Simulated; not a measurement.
**What a change does: single-point calculation on Si**

System: Si (I4₁/amd, 2 atoms in the cell).
Method of the first run: DFT PBE, scalar-relativistic, plane waves, PAW, no spin polarisation.

The structure derives from a Materials Project entry. Text and figures count atoms from 1; the logs count them from 0 in places.

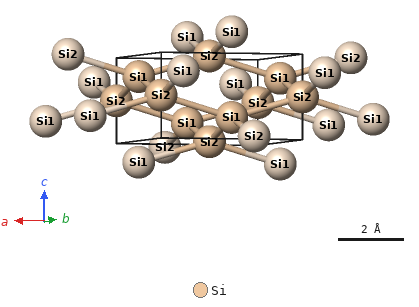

Fig. 1: The input geometry (ball-and-stick view of the cell 2 times as large as that of the calculation, set on its symmetry axes, seen at an oblique angle; neighbours outside the cell are drawn fainter; atoms are numbered from 1 in the order of the input).

Input file, the first run:
```yaml
crystal:
  lattice:
    - [-2.3002311354, 2.3002311354, 1.3292653899]
    - [2.3002311354, -2.3002311354, 1.3292653899]
    - [2.3002311354, 2.3002311354, -1.3292653899]
  atoms:
    - { symbol: Si, position: [0.25, 0.75, 0.5] }
    - { symbol: Si, position: [0.5, 0.5, 0.0] }
basis:
  ecutwfc: 420
kpoints:
  mp_grid: { grid: [20, 20, 20] }
hamiltonian:
  xc: pbe
scf:
  occupations: { method: gaussian, width: 0.15 }
output:
  forces: true
  stress: true
  eigenvalues: true
```

Launched with:
```bash
dft run input.yaml --threads 1 --pin off --max-ram 2560MiB --backend cpu --events-out ev --progress --plain --runs-dir out
```

Hardware: 1 thread of AMD EPYC (Zen 3), 189 GiB of memory available, shared host.

Output, shortened to warnings, some set-up lines, iterations and results (the first run):
```
Basis set: ecut = 420 eV, 557 PW (Γ), exchange–correlation on 48×48×48 points (8 copies of the dense FFT grid, shifted against one another)
Symmetry: 16 space group operations
k-points: 641 of 8000
Initial density: superposition of atomic densities (neutral atoms: chi_scale 0, normalization atom), corrected by the library's trained network
[...]
SCF iter   1: F=—  HF=-1270.934367 eV  |F-HF|=—  |Δ(HF+E_count)|=         —  Δρ=1.70e-3  dr2=3.38e-4  ethr=1.77e-3  ⟨swp⟩=5.0  Hψ=40299  notcnv=0
SCF iter   2: F=—  HF=-1270.934590 eV  |F-HF|=—  |Δ(HF+E_count)|=   2.23e-4  Δρ=9.98e-4  dr2=1.21e-4  ethr=4.22e-6  ⟨swp⟩=1.9  Hψ=11184  notcnv=0
SCF iter   3: F=—  HF=-1270.934667 eV  |F-HF|=—  |Δ(HF+E_count)|=   7.68e-5  Δρ=6.51e-5  dr2=8.65e-7  ethr=1.52e-6  ⟨swp⟩=2.0  Hψ=7594  notcnv=0
SCF iter   4: F=—  HF=-1270.934670 eV  |F-HF|=—  |Δ(HF+E_count)|=   3.37e-6  Δρ=9.26e-6  dr2=9.41e-9  ethr=1.08e-8  ⟨swp⟩=2.0  Hψ=7573  notcnv=0
SCF iter   5: F=-1270.934670 eV  HF=-1270.934670 eV  |F-HF|=2.51e-10  |Δ(HF+E_count)|=   1.55e-8  Δρ=1.38e-6  dr2=2.36e-10  ethr=1.18e-10  ⟨swp⟩=2.0  Hψ=7654  notcnv=0
SCF iter   6: F=-1270.934670 eV  HF=-1270.934670 eV  |F-HF|=0.00e0  |Δ(HF+E_count)|=  2.83e-10  Δρ=5.90e-8  dr2=5.33e-13  ethr=2.95e-12  ⟨swp⟩=1.4  Hψ=16969  notcnv=0
SCF 1 converged in 6 iterations: F = -1270.934670 eV  dr2 = 5.33e-13
SCF converged after 6 iterations
Free energy (F): -1270.934670 eV
Harris-Foulkes:  -1270.934670 eV  (|F-HF|=0.00e0)
Internal energy: -1270.927650 eV  (E = F + TS)
E sigma→0 (E₀):  -1270.931160 eV
Entropy (-TS):   -0.007020 eV (-3.510 meV/atom)
Fermi energy:    10.800356 eV
--- Per-component energies (eV) ---
  E_band       = 40.389097
  E_kinetic    = 85.418800
  E_local      = 0.481266  (includes V_loc(G=0)·N_el)
  E_nonlocal   = 51.908680
  E_hartree    = 2.118864
  E_xc         = -113.036880
  E_vxc        = -97.053770  (∫ρ·V_xc dr)
  E_paw        = -1025.203266  (= ΣΔE_a)
  E_vpaw       = -4.603619  (= ΣTr[D̂ρ^β])
  E_aug_tail   = 0.000013  (compensation charges beyond the density's cutoff)
  E_ewald      = -272.615126
  E_smearing   = -0.007020  (= −TS)
  E_closure    = -0.000000  (closes the sum)
  Σ components = -1270.934670   (vs F -1270.934670, Δ=0.00e0)
--- Forces (eV/Å), atoms counted from 1 ---
  atom   1  Si     0.00000000     0.00000000     0.00000000
  atom   2  Si     0.00000000     0.00000000     0.00000000
  max |Σ_I F_I| component: 2.08e-17 eV/Å
--- Stress (GPa, compression-positive) ---
       15.231201      -0.000000       0.000000
       -0.000000      15.231201       0.000000
       -0.000000      -0.000000       7.148026
  P = ⅓ Tr σ = 12.5368 GPa (125.368 kbar)
```

For the second run the input was changed thus:
```diff
+  max_iter: 100
+magnetization:
+  spin_polarized: true
+  initial_magnetization: 15
```

Predict how the results change.

The energy is the same within 0.01 meV per atom. With spin allowed, the absolute moment of the cell comes to 0.00 μB. The SCF takes 14 iterations against 6. On the same kind of shared host the second run took about 4.8 times as long. The two runs start from different initial densities, which also moves the count.

Output, shortened to warnings, some set-up lines, iterations and results (the second run):
```
WARN: the starting moments were not kept: the SCF closed with an absolute magnetisation of 1.1e-6 μB, where they sum to 15 μB in size (2 sites). That is at most 0.1 of that sum. Measured as dr2_m measures the in/out step, that magnetisation stands 1.7e-13 eV from none, at or under the dr2_threshold of 1.0e-7 eV: it is no larger than a step whose dr2_m would equal this threshold. The system may …
Basis set: ecut = 420 eV, 557 PW (Γ), exchange–correlation on 48×48×48 points (8 copies of the dense FFT grid, shifted against one another)
Symmetry: 16 space group operations
k-points: 641 of 8000
Initial density: superposition of atomic densities (chi_scale 0.1, normalization cell)
[...]
SCF iter   1: F=—  HF=-1264.629202 eV  |F-HF|=—  |Δ(HF+E_count)|=         —  Δρ=1.14e-1 (↑1.12e-1 ↓1.14e-1)  dr2=1.49e-1  dr2_m=3.26e0  M=1.567 μB ∫|m|=1.567 μB  β_m=0.30  …
SCF iter   2: F=—  HF=-1266.903179 eV  |F-HF|=—  |Δ(HF+E_count)|=    2.27e0  Δρ=8.63e-2 (↑8.57e-2 ↓8.63e-2)  dr2=9.76e-2  dr2_m=1.87e0  M=1.172 μB ∫|m|=1.172 μB  β_m=0.30  …
SCF iter   3: F=—  HF=-1268.692668 eV  |F-HF|=—  |Δ(HF+E_count)|=    1.79e0  Δρ=6.49e-2 (↑6.44e-2 ↓6.49e-2)  dr2=4.04e-3  dr2_m=1.07e0  M=0.819 μB ∫|m|=0.819 μB  β_m=0.30  …
SCF iter   4: F=—  HF=-1269.678815 eV  |F-HF|=—  |Δ(HF+E_count)|=   9.86e-1  Δρ=4.88e-2 (↑4.88e-2 ↓4.88e-2)  dr2=1.35e-4  dr2_m=6.15e-1  M=0.606 μB ∫|m|=0.606 μB  β_m=0.30  …
SCF iter   5: F=—  HF=-1270.226667 eV  |F-HF|=—  |Δ(HF+E_count)|=   5.48e-1  Δρ=3.69e-2 (↑3.69e-2 ↓3.69e-2)  dr2=6.10e-5  dr2_m=3.51e-1  M=0.458 μB ∫|m|=0.458 μB  β_m=0.30  …
[... 5 lines ...]
SCF iter  11: F=—  HF=-1270.934670 eV  |F-HF|=—  |Δ(HF+E_count)|=   1.98e-5  Δρ=2.25e-5 (↑1.62e-5 ↓2.25e-5)  dr2=2.06e-8  dr2_m=9.47e-8  M=0.000 μB ∫|m|=0.000 μB  β_m=0.94  …
SCF iter  12: F=—  HF=-1270.934670 eV  |F-HF|=—  |Δ(HF+E_count)|=   3.75e-7  Δρ=2.28e-6 (↑2.28e-6 ↓1.46e-6)  dr2=2.44e-10  dr2_m=8.88e-10  M=-0.000 μB ∫|m|=0.000 μB  β_m=0.97 …
SCF iter  13: F=—  HF=-1270.934670 eV  |F-HF|=—  |Δ(HF+E_count)|=   2.92e-9  Δρ=3.26e-7 (↑1.96e-7 ↓3.26e-7)  dr2=1.26e-11  dr2_m=1.61e-11  M=0.000 μB ∫|m|=0.000 μB  β_m=0.99  …
SCF iter  14: F=-1270.934670 eV  HF=-1270.934670 eV  |F-HF|=3.41e-12  |Δ(HF+E_count)|=  6.25e-11  Δρ=8.16e-8 (↑8.16e-8 ↓4.58e-8)  dr2=7.90e-13  dr2_m=9.71e-13  M=0.000 μB …
SCF 1 converged in 14 iterations: F = -1270.934670 eV  dr2 = 7.90e-13
WARN: the starting moments were not kept: the SCF closed with an absolute magnetisation of 1.1e-6 μB, where they sum to 15 μB in size (2 sites). That is at most 0.1 of that sum. Measured as dr2_m measures the in/out step, that magnetisation stands 1.7e-13 eV from none, at or under the dr2_threshold …
SCF converged after 14 iterations
Magnetization: 0.0000 μB (4.0000 up, 4.0000 down)
Absolute magnetization: 0.0000 μB (∫|ρ↑−ρ↓|, with the PAW one-centre terms)
Spin contamination: 0.0000 ħ² per cell (⟨S²⟩ above its minimum at these occupations)
Per-site moments (μB) at R_I (Å): [(-1.0627643652511602e-7, 0.9876597249113067), (-1.0627643652339033e-7, 0.9876597249113067)]
Free energy (F): -1270.934670 eV
Harris-Foulkes:  -1270.934670 eV  (|F-HF|=3.41e-12)
Internal energy: -1270.927650 eV  (E = F + TS)
E sigma→0 (E₀):  -1270.931160 eV
Entropy (-TS):   -0.007020 eV (-3.510 meV/atom)
Fermi energy:    10.800356 eV
--- Per-component energies (eV) ---
  E_band       = 40.389097
  E_kinetic    = 85.418800
  E_local      = 0.481264  (includes V_loc(G=0)·N_el)
  E_nonlocal   = 51.908681
  E_hartree    = 2.118865
  E_xc         = -113.036881
  E_vxc        = -97.053770  (∫ρ·V_xc dr)
  E_paw        = -1025.203266  (= ΣΔE_a)
  E_vpaw       = -4.603619  (= ΣTr[D̂ρ^β])
[...]
```

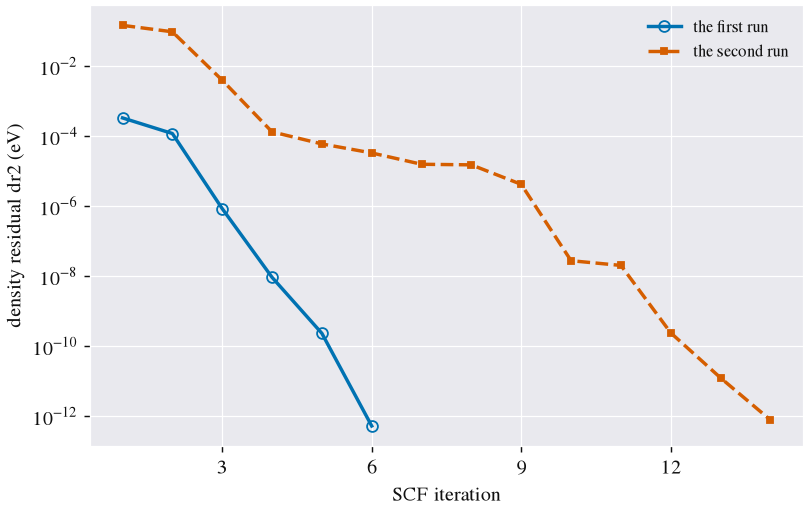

Fig. 2: Convergence of the two runs: density residual dr2 against the SCF iteration. The first run takes 6 iterations in all, and the second run takes 14.

The two runs side by side:

| quantity | the first run | the second run |
| --- | --- | --- |
| outcome | converged | converged |
| free energy per atom (eV) | −635.4673 | −635.4673 |
| energy per atom, smearing taken to zero (eV) | −635.4656 | −635.4656 |
| gap on the mesh (eV) | 0.00 | 0.00 |
| pressure (GPa) | 12.54 | 12.54 |
| largest force (eV/Å) | 0.000 | 0.000 |
| SCF iterations | 6 | 14 |
| irreducible k-points | 641 | 641 |
| plane waves at Γ | 557 | 557 |
| net moment of the cell (μB) | – | 0.00 |
| absolute moment of the cell (μB) | – | 0.00 |
| wall time (shared host) | 22 s | 1.7 min |

For the second run: A setting was made wrong on purpose: an impossible spin (`magnetization`). It did no harm here: the run converged to the energy of the sound run within 1 meV per atom. Warnings: some starting moments were not kept.
